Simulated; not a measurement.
# Ta2CoO6 (P4_2/mnm): magnetic orders compared, part 2 of 2

Aim: compare the state of Ta2CoO6 (P4_2/mnm) with parallel moments with one other state at the same geometry.

DFT PBE+U (U_eff = 3.3 eV on Co 3d), scalar-relativistic, plane waves, PAW.

**3. Antiferromagnetic, in the cell as typed**

File input.yaml:

```yaml
crystal:
  lattice:
    - [4.8040291048, 0.0, 0.0]
    - [0.0, 4.8040291048, 0.0]
    - [0.0, 0.0, 9.2044645643]
  atoms:
    - { symbol: Ta, position: [0.0, 0.0, 0.3306261506] }
    - { symbol: Ta, position: [0.5, 0.5, 0.8306261506] }
    - { symbol: Ta, position: [0.5, 0.5, 0.1693738494] }
    - { symbol: Ta, position: [0.0, 0.0, 0.6693738494] }
    - { symbol: Co, position: [0.0, 0.0, 0.0], spin: 3.0 }
    - { symbol: Co, position: [0.5, 0.5, 0.5], spin: -3.0 }
    - { symbol: O, position: [0.312362629, 0.312362629, 0.0] }
    - { symbol: O, position: [0.187637371, 0.812362629, 0.5] }
    - { symbol: O, position: [0.687637371, 0.687637371, 0.0] }
    - { symbol: O, position: [0.812362629, 0.187637371, 0.5] }
    - { symbol: O, position: [0.2948202168, 0.2948202168, 0.3223415421] }
    - { symbol: O, position: [0.2051797832, 0.7948202168, 0.8223415421] }
    - { symbol: O, position: [0.7051797832, 0.7051797832, 0.3223415421] }
    - { symbol: O, position: [0.7948202168, 0.2051797832, 0.8223415421] }
    - { symbol: O, position: [0.7948202168, 0.2051797832, 0.1776584579] }
    - { symbol: O, position: [0.7051797832, 0.7051797832, 0.6776584579] }
    - { symbol: O, position: [0.2051797832, 0.7948202168, 0.1776584579] }
    - { symbol: O, position: [0.2948202168, 0.2948202168, 0.6776584579] }
basis:
  ecutwfc: 420
  ecutrho_ratio: 4
kpoints:
  mp_grid: { grid: [4, 4, 2] }
hamiltonian:
  xc: pbe
  hubbard: { sites: [{ species: Co, l: d, u_eff: 3.3 }] }
scf:
  occupations: { method: gaussian, width: 0.05 }
  lower_state_search: "off"
output:
  forces: true
  stress: true
  eigenvalues: true
  populations: true
  hubbard: { sites: [{ species: Co, l: d }] }
magnetization:
  spin_polarized: true
checkpoint:
  read: start.run
  write: ck
  compress: false
  write_wavefunctions: false
  write_every: 100000
```

start.run holds the state that an earlier run reached from these same starting moments.

On the command line:

```console
> dft run input.yaml --threads 8 --pin off --max-ram 22528MiB --backend cpu --events-out ev --progress --plain --runs-dir out
```

The log of the run:

```text
Warning: RAYON_NUM_THREADS=8 ignored (pool sized by the plan → 8); use --threads N
Ta: projections on atomic orbitals take those of the free atom [Kr 4d10 4f14] 5s2 5p6 5d3 6s2, of charge +0.00 (hamiltonian.pseudopotentials.projection_atoms); the dataset's partial waves leave at most 6.0e-5 of an orbital's norm unspanned inside its sphere
Co: projections on atomic orbitals take those of the free atom [Ne] 3s2 3p6 3d7 4s2, of charge +0.00 (hamiltonian.pseudopotentials.projection_atoms); the dataset's partial waves leave at most 1.4e-6 of an orbital's norm unspanned inside its sphere
O: projections on atomic orbitals take those of the free atom [He] 2s2 2p4, of charge +0.00 (hamiltonian.pseudopotentials.projection_atoms); the dataset's partial waves leave at most 1.9e-8 of an orbital's norm unspanned inside its sphere
Engine: dft, x86_64-unknown-linux-gnu
Pseudopotentials: kind: paw
Pseudopotential: Ta, paw, valence charge 13, recommended cutoff 420 eV (normal), Ta.paw
Pseudopotential: Co, paw, valence charge 17, recommended cutoff 420 eV (normal), Co.paw
Pseudopotential: O, paw, valence charge 6, recommended cutoff 420 eV (normal), O.paw
Functional definition: PBE
  parameter kappa = 0.804
  parameter beta = 0.06672455060314922
  exchange = pbe_x(kappa = kappa, mu = beta*pi^2/3)
  correlation = pbe_c(beta = beta)
Crystal: 18 atoms, lattice volume = 212.427 Å³
Basis set: ecut = 420 eV, 4139 PW (Γ), exchange–correlation on 72×72×128 points (8 copies of the dense FFT grid, shifted against one another)
Bands: 100, of which v1, the nominal top of the filled ones, is band 79 counted from 1 (78 counted from 0)
Symmetry: 8 space group operations
Space group: Cmmm (ITA 65), of the structure as read, at distance tolerance 6.0e-5 Å
Magnetic group: BNS 136.498 (UNI 1158), of the structure as read, at distance tolerance 6.0e-5 Å
k-points: 14 of 32
Non-local potential: Ta, projectors of the file, l = 0: 3, l = 1: 2, l = 2: 2, l = 3: 1
Non-local potential: Co, projectors of the file, l = 0: 3, l = 1: 2, l = 2: 3, l = 3: 1
Non-local potential: O, projectors of the file, l = 0: 2, l = 1: 2, l = 2: 1
PAW form: soft (Blöchl's): semilocal exchange-correlation on the pseudo side does not see the compensation charge
PAW one-centre angular grid: Ta, 590 points (default); XC on 64 Gauss nodes
PAW one-centre angular grid: Co, 590 points (default); XC on 64 Gauss nodes
PAW one-centre angular grid: O, 110 points (default); XC on 64 Gauss nodes
Initial density: read from a saved state, or passed on in memory by an earlier SCF of this step, an earlier step, the calling program or the single point that the run made first
Stability of the state it starts from, as read at its close in the collinear treatment: not read negative (Ritz values of 1 − χ₀K, real part plus size of imaginary part, from 0.50 to 0.51, by its mixing steps under the symmetry group of the SCF that read it); its run was given moments
Starting moments: Σ|m| = 6 μB on 2 of 18 sites; this step starts from the density that it was given
Initial wavefunctions: pseudopotential atomic-orbital guess
Functional: x = pbe(κ = 0.804, μ = 0.2195149727645171), c = pbe(β = 0.06672455060314922)
iter 1 solved again at ethr=3.58e-8 eV; its pass at ethr=3.10e-3 eV (dr2=5.66e-5 eV) is discarded
SCF iter   1: F=—  HF=-56802.157824 eV  |F-HF|=—  |Δ(HF+E_count)|=         —  Δρ=3.16e-5 (↑3.16e-5 ↓3.06e-5)  dr2=4.16e-6  dr2_m=5.15e-7  M=0.000 μB ∫|m|=6.004 μB  β_m=0.30  ethr=3.58e-8  ⟨swp⟩=4.1  Hψ=18893  notcnv=0
preconditioner: auto → Resta (q_TF=auto, 2.597 Å⁻¹)  ε∞=6.7  [insulator: Δε(μ)=2.712 eV  Ē_g=11.216 eV  σ=0.050 eV  W_gap=1.00  n_scr=54 (ndim 8)  ℏωp=26.7 eV  f_vac=0.048  D(μ)=0.00/eV (n_scr^D=0)  ε∞_Penn≈6.7]
spin=Collinear: Resta preconditioning applied to the charge; magnetization (m = ρ↑ − ρ↓) channel mixes plain (no charge-response kernel on spin).
SCF iter   2: F=—  HF=-56802.157824 eV  |F-HF|=—  |Δ(HF+E_count)|=  7.79e-10  Δρ=2.01e-5 (↑2.01e-5 ↓1.99e-5)  dr2=9.66e-7  dr2_m=2.83e-7  M=0.000 μB ∫|m|=6.005 μB  β_m=0.47  ethr=2.63e-9  ⟨swp⟩=2.2  Hψ=3454  notcnv=0
SCF iter   3: F=-56802.157825 eV  HF=-56802.157824 eV  |F-HF|=9.38e-8  |Δ(HF+E_count)|=   4.51e-7  Δρ=7.92e-6 (↑7.92e-6 ↓7.80e-6)  dr2=8.27e-8  dr2_m=5.83e-8  M=0.000 μB ∫|m|=6.004 μB  ethr=6.33e-11  ⟨swp⟩=4.6  Hψ=10763  notcnv=0
SCF 1 converged in 3 iterations: F = -56802.157825 eV  dr2 = 8.27e-8
SCF converged after 3 iterations
Magnetization: 0.0000 μB (79.0000 up, 79.0000 down)
Absolute magnetization: 6.0009 μB (∫|ρ↑−ρ↓|, with the PAW one-centre terms)
Spin contamination: 3.0109 ħ² per cell (⟨S²⟩ above its minimum at these occupations)
Per-site moments (μB) at R_I (Å): [(-0.009469940279943244, 0.8172906464772863), (0.009469957591198182, 0.8172906464772863), (0.009469957591198907, 0.8172906464772863), (-0.009469940279942676, 0.8172906464772864), (2.5927137460251077, 0.8753941701146453), (-2.5927128763101006, 0.8753941701146453), (0.02553346202295655, 0.8307105500900245), (-0.025533653419727805, 0.8307105500900245), (0.02553346202295648, 0.8307105500900245), (-0.02553365341972817, 0.8307105500900245), (-0.026249039577437364, 0.8172906464772866), (0.026248839050234667, 0.8172906464772864), (-0.02624903957743743, 0.8172906464772863), (0.02624883905023457, 0.8172906464772864), (0.02624883905023461, 0.8172906464772863), (-0.02624903957743734, 0.8172906464772863), (0.026248839050234642, 0.8172906464772863), (-0.026249039577437315, 0.8172906464772866)]
Free energy (F): -56802.157825 eV
Harris-Foulkes:  -56802.157824 eV  (|F-HF|=9.38e-8)
Internal energy: -56802.157825 eV  (E = F + TS)
E sigma→0 (E₀):  -56802.157825 eV
Fermi energy:    10.781597 eV
--- Per-component energies (eV) ---
  E_band       = -1610.002294
  E_kinetic    = 4428.980522
  E_local      = -14931.725218  (includes V_loc(G=0)·N_el)
  E_nonlocal   = 1562.077780
  E_hartree    = 5775.531904
  E_xc         = -2062.132594
  E_vxc        = -2335.707835  (∫ρ·V_xc dr)
  E_hubbard    = 1.019101  (on-site DFT+U / exact-exchange correction)
  E_vhub       = -21.835363  (the Hubbard potential's part of the band-sum identity)
  E_paw        = -38520.113172  (= ΣΔE_a)
  E_vpaw       = -1862.889510  (= ΣTr[D̂ρ^β])
  E_aug_tail   = 0.029534  (compensation charges beyond the density's cutoff)
  E_ewald      = -13055.825682
  E_smearing   = -0.000000  (= −TS)
  E_closure    = -0.000000  (closes the sum)
  Σ components = -56802.157825   (vs F -56802.157825, Δ=0.00e0)
--- Forces (eV/Å), atoms counted from 1 ---
  atom   1  Ta     0.00000000     0.00000000     0.00271667
  atom   2  Ta     0.00000000     0.00000000     0.00272179
  atom   3  Ta     0.00000000     0.00000000    -0.00272179
  atom   4  Ta     0.00000000     0.00000000    -0.00271667
  atom   5  Co     0.00000000     0.00000000     0.00000000
  atom   6  Co     0.00000000     0.00000000     0.00000000
  atom   7  O      0.00485099     0.00485099     0.00000000
  atom   8  O     -0.00485008     0.00485008     0.00000000
  atom   9  O     -0.00485099    -0.00485099     0.00000000
  atom  10  O      0.00485008    -0.00485008     0.00000000
  atom  11  O     -0.00154696    -0.00154696     0.00107895
  atom  12  O      0.00154877    -0.00154877     0.00107898
  atom  13  O      0.00154696     0.00154696     0.00107895
  atom  14  O     -0.00154877     0.00154877     0.00107898
  atom  15  O     -0.00154877     0.00154877    -0.00107898
  atom  16  O      0.00154696     0.00154696    -0.00107895
  atom  17  O      0.00154877    -0.00154877    -0.00107898
  atom  18  O     -0.00154696    -0.00154696    -0.00107895
  max |Σ_I F_I| component: 7.81e-18 eV/Å
--- Stress (GPa, compression-positive) ---
       -0.030606       0.000010       0.000000
        0.000010      -0.030606       0.000000
        0.000000       0.000000       0.056497
  P = ⅓ Tr σ = -0.0016 GPa (-0.016 kbar)
--- Band table (eV; the first three rows and the last of 28) ---
  k-point 0 ↑: bands = ["-86.3886", "-83.1076", "-58.4712", "-58.4614", "-58.4613", "-58.4514", "-49.9698", "-49.7834", "-49.2074", "-46.5326", "-46.5143", "-46.2854", "-25.2391", "-25.2092", "-25.0481", "-25.0477", "-25.0110", "-25.0065", "-24.9711", "-24.9393", "-24.9389", "-24.9333", "-24.9006", "-24.8987", "-8.8673", "-8.2103", "-7.9325", "-7.6716", "-7.6610", "-7.6179", "-7.6151", "-7.2370", "-7.1742", "-7.1443", "-6.9241", "-6.9110", "2.9963", "3.4720", "3.9292", "4.1545", "4.2186", "4.5011", "4.6874", "4.8407", "4.8466", "4.9330", "4.9835", "5.0016", "5.0648", "5.0923", "5.3339", "5.5071", "5.7178", "5.8375", "5.9387", "6.5401", "6.5700", "6.7128", "6.8528", "6.9104", "6.9512", "6.9652", "7.0257", "7.3265", "7.5977", "7.6147", "7.7543", "7.8043", "7.8819", "8.2779", "8.2844", "8.5030", "8.5153", "8.5693", "8.6116", "8.6208", "8.6435", "9.2467", "9.4256", "12.2203", "12.3253", "12.4355", "12.8536", "13.0887", "13.1381", "13.2419", "13.6315", "13.7367", "13.8008", "13.9933", "14.0339", "14.3413", "14.8609", "15.0045", "15.3463", "16.6209", "17.3528", "17.4075", "18.0303", "18.2763"]
  k-point 1 ↑: bands = ["-86.3885", "-83.1076", "-58.4710", "-58.4631", "-58.4594", "-58.4517", "-49.9698", "-49.7834", "-49.2074", "-46.5326", "-46.5143", "-46.2854", "-25.2339", "-25.2143", "-25.0421", "-25.0412", "-25.0226", "-25.0166", "-24.9642", "-24.9462", "-24.9272", "-24.9201", "-24.9076", "-24.9074", "-8.6360", "-8.6203", "-7.7564", "-7.7147", "-7.6648", "-7.6617", "-7.3601", "-7.3275", "-7.2277", "-7.1810", "-6.9297", "-6.8835", "3.3336", "3.4351", "3.5659", "3.8781", "4.2971", "4.3370", "4.6411", "4.7051", "4.7509", "4.7810", "5.0245", "5.2004", "5.2953", "5.4141", "5.4512", "5.5346", "5.6293", "5.8662", "6.3081", "6.3439", "6.4978", "6.7846", "6.9033", "7.0040", "7.1746", "7.2734", "7.2804", "7.3065", "7.3255", "7.4582", "7.5326", "7.7261", "7.8300", "7.8337", "7.9463", "8.2064", "8.3554", "8.6969", "8.7141", "9.0695", "9.0862", "9.1862", "9.1971", "12.3382", "12.4553", "12.6519", "12.7783", "12.8277", "12.9730", "13.3100", "13.5099", "13.6873", "13.8127", "14.0483", "14.0889", "14.3455", "15.1171", "15.1827", "15.8223", "16.0057", "16.9111", "16.9181", "18.3066", "18.3262"]
  k-point 2 ↑: bands = ["-86.3885", "-83.1076", "-58.4710", "-58.4614", "-58.4612", "-58.4516", "-49.9698", "-49.7834", "-49.2074", "-46.5327", "-46.5144", "-46.2854", "-25.2396", "-25.2157", "-25.0330", "-25.0308", "-25.0082", "-25.0003", "-24.9716", "-24.9530", "-24.9463", "-24.9352", "-24.9107", "-24.9033", "-8.6737", "-8.0861", "-7.9503", "-7.8983", "-7.7875", "-7.6375", "-7.2881", "-7.2834", "-7.2192", "-7.2138", "-7.1011", "-6.8903", "3.3894", "3.6961", "4.0274", "4.1107", "4.3011", "4.5090", "4.5531", "4.6567", "4.7545", "4.9284", "4.9661", "4.9955", "5.1412", "5.2803", "5.3237", "5.5595", "5.5855", "5.8624", "6.1333", "6.3061", "6.4753", "6.6718", "6.7949", "6.9606", "7.0202", "7.1287", "7.2137", "7.4023", "7.4155", "7.4854", "7.5831", "7.6031", "7.8602", "7.9514", "8.2023", "8.3312", "8.3984", "8.6188", "8.7264", "8.8815", "8.8832", "9.0233", "9.1039", "12.2178", "12.4215", "12.7168", "12.9702", "12.9783", "13.1706", "13.3374", "13.4982", "13.6578", "13.7217", "13.8935", "14.2735", "14.5006", "14.6401", "15.0925", "15.8398", "16.4465", "17.5913", "17.6494", "17.7036", "18.2702"]
  k-point 13 ↓: bands = ["-86.3886", "-83.1076", "-58.4710", "-58.4615", "-58.4610", "-58.4519", "-49.9699", "-49.7835", "-49.2075", "-46.5327", "-46.5144", "-46.2854", "-25.2329", "-25.2133", "-25.0499", "-25.0495", "-25.0309", "-25.0251", "-24.9645", "-24.9465", "-24.9229", "-24.9162", "-24.9031", "-24.9027", "-8.2684", "-8.2638", "-7.9889", "-7.9265", "-7.7277", "-7.7249", "-7.3089", "-7.2827", "-7.2628", "-7.2603", "-7.0141", "-6.9673", "3.3451", "3.4412", "3.5437", "3.9929", "4.4307", "4.4668", "4.4821", "4.5041", "4.5224", "4.6377", "4.7701", "4.9411", "5.1879", "5.2360", "5.7828", "5.8429", "6.4491", "6.5601", "6.5851", "6.6705", "6.7240", "6.8198", "6.8363", "6.8413", "7.0894", "7.2232", "7.2718", "7.3042", "7.3649", "7.4830", "7.5722", "7.6186", "7.7477", "7.9203", "7.9949", "8.2876", "8.3520", "8.4524", "8.5822", "8.5983", "8.6549", "8.8572", "9.1561", "12.4795", "12.5022", "12.7473", "13.1881", "13.3950", "13.4569", "13.5296", "13.5332", "13.5609", "13.6153", "13.6542", "14.1237", "14.2260", "14.2831", "14.2936", "16.4776", "16.8149", "17.8495", "17.8568", "17.8614", "17.9004"]
Occupation matrices written to <dir>
--- Löwdin populations: 18 sites ---
  site symbol       q [e]    m [muB]
     0     Ta     11.2620    -0.0244
     1     Ta     11.2620     0.0244
     2     Ta     11.2620     0.0244
     3     Ta     11.2620    -0.0244
     4     Co     15.6854     2.7006
     5     Co     15.6854    -2.7006
     6      O      6.7447     0.0342
     7      O      6.7447    -0.0342
     8      O      6.7447     0.0342
     9      O      6.7447    -0.0342
    10      O      6.7359    -0.0352
    11      O      6.7359     0.0352
    12      O      6.7359    -0.0352
    13      O      6.7359     0.0352
    14      O      6.7359     0.0352
    15      O      6.7359    -0.0352
    16      O      6.7359     0.0352
    17      O      6.7359    -0.0352
  spilling = 0.004528 (of n_electrons = 158.000000)
--- Occupation matrices: 2 shells (run DFT+U table (all-electron-ortho-atomic); ε = 1.68e-2) ---
  Co4 d_3D: site group D2h (mmm)
  Co4 d_3D up     Tr n = 4.9702  λ = 0.989 0.992 0.994 0.997 0.998  [5× z2 0.20 Ag(0.40)]
  Co4 d_3D dn     Tr n = 2.2642  λ = 0.039 0.121 0.128 0.983 0.993  [x2-y2 1.00 B1g(1.00) | 2× z2 0.29 Ag(0.50) | 2× xy 0.29 Ag(0.50)]
  Co5 d_3D: site group D2h (mmm)
  Co5 d_3D up     Tr n = 2.2642  λ = 0.039 0.121 0.128 0.983 0.993  [x2-y2 1.00 B1g(1.00) | 2× z2 0.29 Ag(0.50) | 2× xy 0.29 Ag(0.50)]
  Co5 d_3D dn     Tr n = 4.9702  λ = 0.989 0.992 0.994 0.997 0.998  [5× z2 0.20 Ag(0.40)]
  Tr n, λ and their labels are of the run-group-symmetrised matrices; stabiliser: 16 of 32 elements of G0×{1,Θ} (closed), max defect 1.3e-6 at τ = 3.6e-3
```

Wall time 3.5 s (8 threads of Intel Xeon 6975P-C (Granite Rapids), shared host); peak memory 1.6 GiB.

In short: volume 11.802 Å³/atom, pressure 0.00 GPa, gap on the mesh 2.71 eV, moments in the atoms' spheres Co 2.59, -2.59 μB.

In this order, neighbours among magnetic atoms: 4 of 4 parallel, 0 of 8 parallel (shell by shell, nearest first).

**4. The orders side by side**

```csv
order,above the lowest (meV/atom),largest moment (μB),pressure (GPa),gap on the mesh (eV),order kept
ferromagnetic,0.0,2.59,0.0,2.81,yes
"antiferromagnetic, in the cell as typed",0.0,2.59,0.0,2.71,yes
```

The first row is the run of the earlier session that started with parallel moments (-3155.6755 eV/atom).

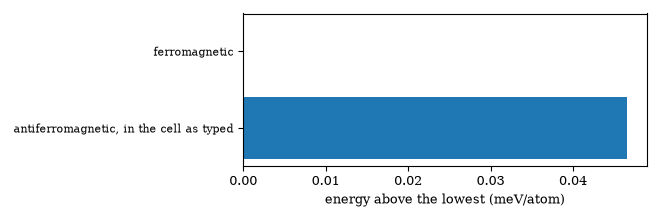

Energy of each order.

**5. Results**

What follows sums up all 2 parts.

| quantity | value |
| --- | --- |
| orders tried | 2 |
| lowest | ferromagnetic |
| largest moment there | 2.59 μB |
| next above it | antiferromagnetic, in the cell as typed, 0.0 meV/atom |

In words: Of the orders that kept their pattern, the lowest is: ferromagnetic. The next lies 0.0 meV/atom higher, too close to settle here. Only these orders were tried, at zero temperature; the one found in experiment may not be among them. With a Hubbard U or exact exchange the result depends on the state in which the open shell ends, and a lower one can't be excluded. Spin–orbit coupling is left out, though the cell holds Ta; in elements this heavy it can shift levels and gaps by tenths of an eV.
